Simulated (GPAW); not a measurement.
# Local fields in the response of NaCl

NaCl in the cubic space group Fm3̄m; a = 5.620 Å. The response was computed with LDA in GPAW, with local fields in the random-phase approximation (RPA), on a mesh of 16 × 16 × 16 k-points, with Lorentzian lines of 0.20 eV full width, widened afterwards by a Gaussian of 0.29 eV to dampen the ripples of the k-mesh.

An outer field makes the electrons answer unevenly within the cell, and that unevenness acts back on them. Leaving it out gives the dashed curve.

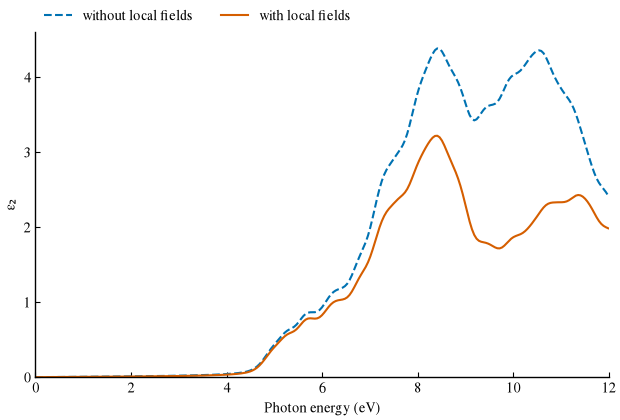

Local fields take the electrons' dielectric constant ε∞ from 2.85 to 2.43, a change of −14.5 %. Over the range shown they shrink the area under ε₂ by 34 %. The tallest peak of ε₂ stays near 8.4 eV while its height goes from 4.38 to 3.22.

Small bumps, above all near the onset, can be left over from the k-mesh. No excitons are included, and in a crystal with so wide a gap they dominate the measured onset. Since LDA tends to underestimate gaps, a measured spectrum probably starts at higher energy, and what the run absorbs below the true gap is an error of the functional.

Measured cost of this study's runs, whether or not they are used above (GPAW, LDA, NaCl, 2 atoms, cutoff 250 eV), all on 1 thread of Intel Xeon Platinum 8375C at 2.90GHz (Ice Lake), shared host:

| run | k-mesh | local-field cutoff | wall time |
| --- | --- | --- | --- |
| SCF | 7×7×7 | – | 2.8 s |
| states at fixed density | 16×16×16 | – | 29 s |
| dielectric function | 16×16×16 | 60 eV | 6.9 s |

Each time is that of one step. Some steps read the files of earlier runs, which need not all be listed here.
